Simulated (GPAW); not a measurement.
**Y L₃-edge XANES of Y on a Zr site in ZrB2**

What would an atomic-resolution core-loss or X-ray measurement see at and around this defect? System: Y on a Zr site in ZrB2.

Calculated with GPAW 26.7.0; X-ray absorption from dipole matrix elements to empty bands, plane-wave PAW PBE.

## (1) The starting structure

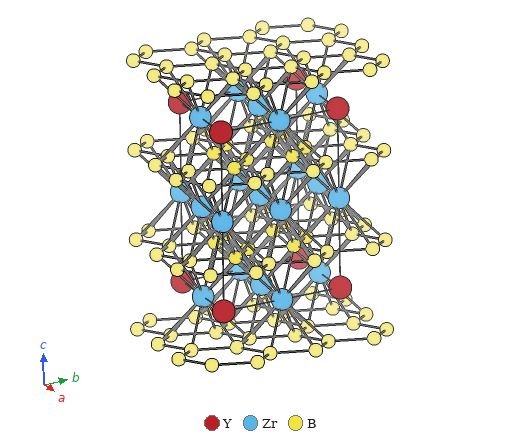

The cell as given, slightly off an axis (yttrium red, zirconium blue, boron yellow). Some periodic images of atoms are drawn too.

The cell holds 24 atoms: 1 Y, 7 Zr and 16 B. Cell: a = 6.340 Å, b = 6.340 Å, c = 7.066 Å, α = 90.0°, β = 90.0°, γ = 120.0°. It derives from ZrB2. Y on a Zr site, neutral, in a 24-site supercell of ZrB2.

Structure file:

```xyz
24
Lattice="6.3400 0.0000 0.0000 -3.1700 5.4906 0.0000 0.0000 0.0000 7.0660" Properties=species:S:1:pos:R:3 pbc="T T T"
Y     0.0000    0.0000    0.0000
Zr    0.0000    0.0000    3.5330
Zr   -1.5850    2.7453    0.0000
Zr    3.1700    0.0000    0.0000
Zr   -1.5850    2.7453    3.5330
Zr    3.1700    0.0000    3.5330
Zr    1.5850    2.7453    0.0000
Zr    1.5850    2.7453    3.5330
B     1.5850    0.9151    1.7665
B     1.5850    0.9151    5.2995
B     0.0000    3.6604    1.7665
B     4.7550    0.9151    1.7665
B     0.0000    3.6604    5.2995
B     4.7550    0.9151    5.2995
B     3.1700    3.6604    1.7665
B     3.1700    3.6604    5.2995
B     0.0000    1.8302    1.7665
B     0.0000    1.8302    5.2995
B    -1.5850    4.5755    1.7665
B     3.1700    1.8302    1.7665
B    -1.5850    4.5755    5.2995
B     3.1700    1.8302    5.2995
B     1.5850    4.5755    1.7665
B     1.5850    4.5755    5.2995
```

## (2) Relaxation

The cell was built by hand, so its atoms are relaxed first: near-edge features follow bond lengths closely.

Contents of relax.py:

```python
import numpy as np
from ase import Atoms
from ase.parallel import parprint, paropen
from gpaw import GPAW, PW, FermiDirac, Mixer, MixerDif, setup_paths
from ase.optimize import BFGS

atoms = Atoms('YZr7B16',
    cell=[[6.34, 0, 0],
     [-3.17, 5.49060106, 0],
     [0, 0, 7.066]],
    scaled_positions=[[0, 0, 0],
     [0, 0, 0.5],
     [0, 0.5, 0],
     [0.5, 0, 0],
     [0, 0.5, 0.5],
     [0.5, 0, 0.5],
     [0.5, 0.5, 0],
     [0.5, 0.5, 0.5],
     [0.3333333, 0.1666667, 0.25],
     [0.3333333, 0.1666667, 0.75],
     [0.3333333, 0.6666667, 0.25],
     [0.8333333, 0.1666667, 0.25],
     [0.3333333, 0.6666667, 0.75],
     [0.8333333, 0.1666667, 0.75],
     [0.8333333, 0.6666667, 0.25],
     [0.8333333, 0.6666667, 0.75],
     [0.1666667, 0.3333333, 0.25],
     [0.1666667, 0.3333333, 0.75],
     [0.1666667, 0.8333333, 0.25],
     [0.6666667, 0.3333333, 0.25],
     [0.1666667, 0.8333333, 0.75],
     [0.6666667, 0.3333333, 0.75],
     [0.6666667, 0.8333333, 0.25],
     [0.6666667, 0.8333333, 0.75]],
    magmoms=[0.5, 0.0, 0.0, 0.0, 0.0, 0.0, 0.0, 0.0, 0.0, 0.0, 0.0, 0.0, 0.0, 0.0, 0.0, 0.0, 0.0, 0.0, 0.0, 0.0, 0.0, 0.0, 0.0, 0.0],
    pbc=True)
atoms.calc = GPAW(legacy_gpaw=True, mode=PW(400), xc='PBE', setups={},
    kpts={'size': (3, 3, 2), 'gamma': True}, occupations=FermiDirac(0.08),
    charge=0, mixer=MixerDif(0.05, 8, 50), maxiter=150,
    convergence={'density': 0.0001}, txt='relax.txt')
steps = []
opt = BFGS(atoms, logfile='-')
opt.attach(lambda: steps.append([atoms.get_potential_energy(), float(np.linalg.norm(atoms.get_forces(), axis=1).max())]))
done = opt.run(fmax=0.06, steps=35)
out = dict(done=bool(done), steps=steps, frac=atoms.get_scaled_positions().tolist())
import json
with paropen('out.json', 'w') as f:
    json.dump(out, f)
```

On the command line:

```sh
OMP_NUM_THREADS=1 mpirun -n 4 gpaw python relax.py
```

Numbers of over 12 decimals in the logs are rounded to 6 here.

Output:

```text
Input parameters:
  convergence: {density: 0.0001}
  kpts: {gamma: True,
         size: (3, 3, 2)}
  maxiter: 150
  mixer: {backend: pulay,
          beta: 0.05,
          method: difference,
          nmaxold: 8,
          weight: 50}
  mode: {ecut: 400.0,
         name: pw}
  occupations: {fixmagmom: False,
                name: fermi-dirac,
                width: 0.08}
  xc: PBE

Initialize ...

[...]
2 Zr   -0.00000    0.00000    0.00000
  3 Zr    0.00000   -0.00000    0.00000
[...]
22 B     0.01650    0.00953   -0.00269
 23 B     0.01650    0.00953    0.00269
Step     Time          Energy          fmax
BFGS:    0 22:36:17     -185.647251        0.362118
BFGS:    1 22:37:15     -185.667871        0.283613
BFGS:    2 22:38:26     -185.703765        0.084754
BFGS:    3 22:39:08     -185.705239        0.071708
BFGS:    4 22:40:04     -185.707818        0.019245
[key lines of the parts left out:]
Converged after 13 iterations.
Dipole moment: (-0.000000, -0.000000, 0.000000) |e|*Ang
Free energy:   -185.707818
Fermi level: 11.47160
```

It took 5.7 min on 4 MPI ranks of Arm Neoverse V1, shared host; peak memory 0.52 GiB; 23 min of CPU time.

In 4 steps the energy fell by 59 meV (energies extrapolated to zero smearing) and the largest force to 0.019 eV/Å. Atom 16 (B; the text counts from 1, the script from 0) is among those that moved most, by 0.03 Å.

## (3) The field without a hole

A plain self-consistent run shows whether there is a gap and which moments survive; both decide the set-up of the core-hole run.

Contents of scf.py:

```python
import numpy as np
from ase import Atoms
from ase.parallel import parprint, paropen
from gpaw import GPAW, PW, FermiDirac, Mixer, MixerDif, setup_paths
from gpaw.test import gen
setup_paths.insert(0, '.')
gen('Y', name='nch2p', xcname='PBE', corehole=(2, 1, 0), write_xml=True)
from gpaw.mpi import world
world.barrier()

atoms = Atoms('YZr7B16',
    cell=[[6.34, 0, 0],
     [-3.17, 5.49060106, 0],
     [0, 0, 7.066]],
    scaled_positions=[[0, 0, 0],
     [0, 0, 0.5],
     [0, 0.5, 0],
     [0.5, 0, 0],
     [0, 0.5, 0.5],
     [0.5, 0, 0.5],
     [0.5, 0.5, 0],
     [0.5, 0.5, 0.5],
     [0.3357879, 0.1678939, 0.2535435],
     [0.3357879, 0.1678939, 0.7464565],
     [0.3333333, 0.6666667, 0.2517342],
     [0.832106, 0.167894, 0.2535435],
     [0.3333333, 0.6666667, 0.7482658],
     [0.832106, 0.167894, 0.7464565],
     [0.8321061, 0.6642121, 0.2535435],
     [0.8321061, 0.6642121, 0.7464565],
     [0.1678939, 0.3357879, 0.2535435],
     [0.1678939, 0.3357879, 0.7464565],
     [0.167894, 0.832106, 0.2535435],
     [0.6666667, 0.3333333, 0.2517342],
     [0.167894, 0.832106, 0.7464565],
     [0.6666667, 0.3333333, 0.7482658],
     [0.6642121, 0.8321061, 0.2535435],
     [0.6642121, 0.8321061, 0.7464565]],
    magmoms=[0.5, 0.0, 0.0, 0.0, 0.0, 0.0, 0.0, 0.0, 0.0, 0.0, 0.0, 0.0, 0.0, 0.0, 0.0, 0.0, 0.0, 0.0, 0.0, 0.0, 0.0, 0.0, 0.0, 0.0],
    pbc=True)
atoms.calc = calc = GPAW(legacy_gpaw=True, mode=PW(400), xc='PBE', setups={0: 'nch2p'},
    kpts={'size': (3, 3, 2), 'gamma': True}, occupations=FermiDirac(0.05),
    charge=0, mixer=MixerDif(0.05, 8, 50), maxiter=150,
    convergence={'density': 0.0001}, txt='scf.txt')
energy = atoms.get_potential_energy() + calc.get_reference_energy()
ef = calc.get_fermi_level()
out = dict(energy=energy, fermi=ef, forces=atoms.get_forces().tolist(), magmoms=atoms.get_magnetic_moments().tolist())
parprint(f'all-electron energy {energy:.4f} eV, Fermi level {ef:.4f} eV')
ev = np.array([[calc.get_eigenvalues(k, s) for k in range(len(calc.get_ibz_k_points()))] for s in range(calc.get_number_of_spins())])
out['homo'], out['lumo'], out['counts'] = ev[ev < ef].max(), ev[ev > ef].min(), sorted(set((ev < ef).sum((0, 2)).tolist()))
out['filled'] = (ev[:, 0] < ef).sum(1).tolist()
import json
with paropen('out.json', 'w') as f:
    json.dump(out, f)
```

On the command line:

```sh
OMP_NUM_THREADS=1 mpirun -n 4 gpaw python scf.py
```

Output:

```text
Input parameters:
  convergence: {density: 0.0001}
  kpts: {gamma: True,
         size: (3, 3, 2)}
  maxiter: 150
  mixer: {backend: pulay,
          beta: 0.05,
          method: difference,
          nmaxold: 8,
          weight: 50}
  mode: {ecut: 400.0,
         name: pw}
  occupations: {fixmagmom: False,
                name: fermi-dirac,
                width: 0.05}
  setups: {0: nch2p}
  xc: PBE

Initialize ...

[... PAW data sets ...]

Reference energy: -788058.216658  # eV

Spin-polarized calculation.
Initial magnetic moment: 0.500000

[... convergence settings ...]
Symmetries present (total): 8
  [... symmetry matrices ...]

18 k-points: 3 x 3 x 2 Monkhorst-Pack grid + [0.000000,0.000000,1/4]
8 k-points in the irreducible part of the Brillouin zone
       k-points in crystal coordinates                weights
   0:     0.00000000    0.00000000    0.00000000          1/18
   1:     0.00000000    0.00000000    0.50000000          1/18
   2:     0.33333333   -0.33333333    0.00000000          2/18
   3:     0.33333333   -0.33333333    0.50000000          2/18
   4:     0.33333333    0.00000000    0.00000000          4/18
   5:     0.33333333    0.00000000    0.50000000          4/18
   6:     0.33333333    0.33333333    0.00000000          2/18
   7:     0.33333333    0.33333333    0.50000000          2/18

Wave functions: Plane wave expansion
  Cutoff energy: 400.000 eV
  Number of coefficients (min, max): 4452, 4517
  Pulay-stress correction: 0.000000 eV/Ang^3 (de/decut=0.000000)
  Using FFTW library
  Wavefunction extrapolation:
    Improved wavefunction reuse through dual PAW basis

Occupation numbers: Fermi-Dirac:
  width: 0.0500  # eV

Eigensolver
   Davidson(niter=2)

Densities:
  Coarse grid: 30*30*35 grid
  Fine grid: 60*60*70 grid
  Total Charge: 0.000000

Density mixing:
  Method: difference
  Backend: pulay
  Linear mixing parameter: 0.05
  old densities: 8
  Width of damping distribution: 1.1
  Damping of long wavelength oscillations: 50

[... Hamiltonian set-up ...]
Number of atoms: 24
Number of atomic orbitals: 168
Number of bands in calculation: 91
Number of valence electrons: 143
Bands to converge: occupied

... initialized

Initializing position-dependent things.

Density initialized from atomic densities
Creating initial wave functions:
  91 bands from LCAO basis set

          B  B   B   B
            B       B
               B       B
         Zr     Zr
          BZrB   B ZrB
            B       B
               B       B
         Zr     Zr
           Y       Zr

Atomic positions and initial magnetic moments

Positions:
   0 Y      0.000000    0.000000    0.000000    ( 0.0000,  0.0000,  0.5000)
   1 Zr     0.000000    0.000000    3.533000    ( 0.0000,  0.0000,  0.0000)
   2 Zr    -1.585000    2.745301    0.000000    ( 0.0000,  0.0000,  0.0000)
   3 Zr     3.170000    0.000000    0.000000    ( 0.0000,  0.0000,  0.0000)
   4 Zr    -1.585000    2.745301    3.533000    ( 0.0000,  0.0000,  0.0000)
   5 Zr     3.170000    0.000000    3.533000    ( 0.0000,  0.0000,  0.0000)
   6 Zr     1.585000    2.745301    0.000000    ( 0.0000,  0.0000,  0.0000)
[...]
21 B      3.170000    1.830200    5.287246    ( 0.0000,  0.0000,  0.0000)
  22 B      1.573328    4.568763    1.791538    ( 0.0000,  0.0000,  0.0000)
  23 B      1.573328    4.568763    5.274462    ( 0.0000,  0.0000,  0.0000)

Unit cell:
           periodic     x           y           z      points  spacing
  1. axis:    yes    6.340000    0.000000    0.000000    30     0.1830
  2. axis:    yes   -3.170000    5.490601    0.000000    30     0.1830
  3. axis:    yes    0.000000    0.000000    7.066000    35     0.2019

  Lengths:   6.340000   6.340000   7.066000
  Angles:   90.000000  90.000000 120.000000

Effective grid spacing dv^(1/3) = 0.1984

iter:   1  -194.194534                   +0.4956
[...]
iter:  22  -185.630471c  -6.67  -4.34c   +0.0000
iter:  23  -185.630480c  -6.80  -4.33c   +0.0000
iter:  24  -185.630477c  -8.12c -4.78c   +0.0000

Converged after 24 iterations.

Dipole moment: (-0.000000, -0.000000, -0.000000) |e|*Ang

Total magnetic moment: (0.000000, 0.000000, 0.000000)
Local magnetic moments:
   0 Y  ( 0.000000,  0.000000,  0.000000)
   1 Zr ( 0.000000,  0.000000,  0.000000)
   2 Zr ( 0.000000,  0.000000,  0.000000)
   3 Zr ( 0.000000,  0.000000,  0.000000)
   4 Zr ( 0.000000,  0.000000,  0.000000)
   5 Zr ( 0.000000,  0.000000,  0.000000)
   6 Zr ( 0.000000,  0.000000,  0.000000)
   7 Zr ( 0.000000,  0.000000,  0.000000)
   8 B  ( 0.000000,  0.000000, -0.000000)
   9 B  ( 0.000000,  0.000000, -0.000000)
  10 B  ( 0.000000,  0.000000,  0.000000)
  11 B  ( 0.000000,  0.000000, -0.000000)
  12 B  ( 0.000000,  0.000000,  0.000000)
  13 B  ( 0.000000,  0.000000, -0.000000)
  14 B  ( 0.000000,  0.000000, -0.000000)
[...]
21 B  ( 0.000000,  0.000000,  0.000000)
  22 B  ( 0.000000,  0.000000, -0.000000)
  23 B  ( 0.000000,  0.000000, -0.000000)

Energy contributions relative to reference atoms: (reference = -788058.216658)

Kinetic:       +173.746475
Potential:     -157.910115
External:        +0.000000
XC:            -202.707906
Entropy (-ST):   -0.061702
Local:           +1.271920
SIC:             +0.000000
--------------------------
Free energy:   -185.661328
Extrapolated:  -185.630477

Spin contamination: 0.000002 electrons
Showing only first 2 kpts
                      Up                     Down
 Kpt  Band  Eigenvalues  Occupancy  Eigenvalues  Occupancy
  0    69     10.98137    0.99992     10.98137    0.99992
  0    70     10.98138    0.99992     10.98138    0.99992
  0    71     12.36913    0.00000     12.36913    0.00000
  0    72     12.36914    0.00000     12.36914    0.00000

  1    69     10.07041    1.00000     10.07040    1.00000
  1    70     12.09362    0.00000     12.09362    0.00000
  1    71     12.13549    0.00000     12.13549    0.00000
  1    72     13.16257    0.00000     13.16257    0.00000

Fermi level: 11.45141

No gap
No difference between direct/indirect transitions

Forces in eV/Ang:
  0 Y    -0.00000   -0.00000    0.00000
  1 Zr   -0.00000   -0.00000    0.00000
  2 Zr    0.00000   -0.00000    0.00000
  3 Zr   -0.00000    0.00000    0.00000
  4 Zr   -0.00000    0.00000    0.00000
  5 Zr    0.00000    0.00000    0.00000
  6 Zr   -0.00000   -0.00000    0.00000
[...]
21 B    -0.00001    0.00001   -0.00583
 22 B     0.02525    0.01457    0.00271
 23 B     0.02525    0.01457   -0.00271
Scalar-relativistic atomic PBE calculation for Y (Yttrium, Z=39)
Core hole in 2p state (2p occupation: 6.0)
750 radial gridpoints.
|------------------------------------------------|
|------------------------------------------------|
[... the atom generator's iteration count ...]

Energy contributions:
-------------------------
Kinetic:    +3473.635038
XC:          -109.328829
Potential:  -6748.602211
-------------------------
Total:      -3384.296002

state      eigenvalue         ekin         rmax
-----------------------------------------------
1s^2.0 :  -619.471805   787.264559        0.025
2s^2.0 :   -84.908623   157.281571        0.141
2p^6.0 :   -75.627696   152.039269        0.113
3s^2.0 :   -13.553656    39.913732        0.422
3p^6.0 :   -10.536387    36.705458        0.416
3d^10.0:    -5.556851    31.540396        0.361
4s^2.0 :    -1.762974     7.936873        1.131
4p^6.0 :    -1.026078     6.167189        1.247
4d^1.0 :    -0.092487     2.159767        1.781
5s^2.0 :    -0.150720     0.903172        3.373
5p^0.0 :    -0.052973     0.471826        4.403
-----------------------------------------------
(units: Bohr and Hartree)

Generating PAW setup
Kinetic energy of the core from tauc = 3474.040643032569
Cutoffs:
rc(s)=2.510
rc(p)=2.490
rc(d)=2.430
rc(vbar)=2.450
rc(comp)=2.410
rc(nct)=2.510

Kinetic energy of the core states: 3416.792048
Charge: 0.0
Core electrons: 28.0
Valence electrons: 11.0
Pseudo-core charge: 0.003781
Shape function alpha=1.722
Pseudo-electron charge 7.475602
state    eigenvalue         norm
--------------------------------
4s(2) :    -1.762974     0.688220
5s(2) :    -0.150720     0.973119
4p(6) :    -1.026078     0.547490
5p(0) :    -0.052973     0.977702
4d(1) :    -0.092487     0.864204
*d    :     0.907513
--------------------------------

Diagonalizing with gridspacing h=0.050

state   all-electron     PAW
-------------------------------
4s:      -1.762974    -1.763432
4p:      -1.026078    -1.026747
4d:      -0.092487    -0.092821
*f:                    0.058258
-------------------------------
all-electron energy -788243.8471 eV, Fermi level 11.4514 eV
```

The job ended after 2 min (4 MPI ranks; peak memory 0.49 GiB).

The mesh shows no gap, so the system is treated as a metal and the core electron is put at the Fermi level (neutral cell).

## (4) Cell without a hole, the energy reference

The photon energy needs a difference of total energies, so the cell and mesh of the coming hole run are first run without a hole.

scf.py: that of step 3 with these lines changed.

```diff
@@ -41,3 +41,3 @@
 atoms.calc = calc = GPAW(legacy_gpaw=True, mode=PW(400), xc='PBE', setups={0: 'nch2p'},
-    kpts={'size': (3, 3, 2), 'gamma': True}, occupations=FermiDirac(0.05),
+    kpts={'size': (4, 4, 3), 'gamma': True}, occupations=FermiDirac(0.1),
     charge=0, mixer=MixerDif(0.05, 8, 50), maxiter=150,
```

Output:

```text
Input parameters:
  convergence: {density: 0.0001}
  kpts: {gamma: True,
         size: (4, 4, 3)}
  maxiter: 150
  mixer: {backend: pulay,
          beta: 0.05,
          method: difference,
          nmaxold: 8,
          weight: 50}
  mode: {ecut: 400.0,
         name: pw}
  occupations: {fixmagmom: False,
                name: fermi-dirac,
                width: 0.1}
  setups: {0: nch2p}
  xc: PBE

Initialize ...

[...]
5s(2) :    -0.150720     0.973119
4p(6) :    -1.026078     0.547490
5p(0) :    -0.052973     0.977702
4d(1) :    -0.092487     0.864204
*d    :     0.907513
--------------------------------

Diagonalizing with gridspacing h=0.050

state   all-electron     PAW
-------------------------------
4s:      -1.762974    -1.763432
4p:      -1.026078    -1.026747
4d:      -0.092487    -0.092821
*f:                    0.058258
-------------------------------
all-electron energy -788244.5467 eV, Fermi level 11.4951 eV
[key lines of the parts left out:]
Converged after 23 iterations.
Dipole moment: (-0.000000, -0.000000, -0.000000) |e|*Ang
Free energy:   -186.355786
Fermi level: 11.49506
```

The job ended after 3.4 min (4 MPI ranks; peak memory 0.52 GiB).

Reference energy: -788244.547 eV with the cores included.

(Continued in part 2 of 3.)

[Banner, clock and machine lines of the logs are left out without a mark of their own.]

[Logs are printed without paths, hosts, clocks, repeated set-up lines and the standing remarks that a program may print on its own settings, such as how far it seeks lower states.]

[Hosts, paths, dates, database ids (printed as entryN), source tags and the programs' standing remarks are cut or masked in the printed files.]

[Lists of maxima count a maximum above −3 eV only where it reaches 4 % of the highest in the window and stands out from its surroundings by 2 % of it (1.5 % where it reaches 55 %); shoulders and weaker maxima are passed over, and of the rest the first, up to two pre-edge ones and the few strongest are named.]
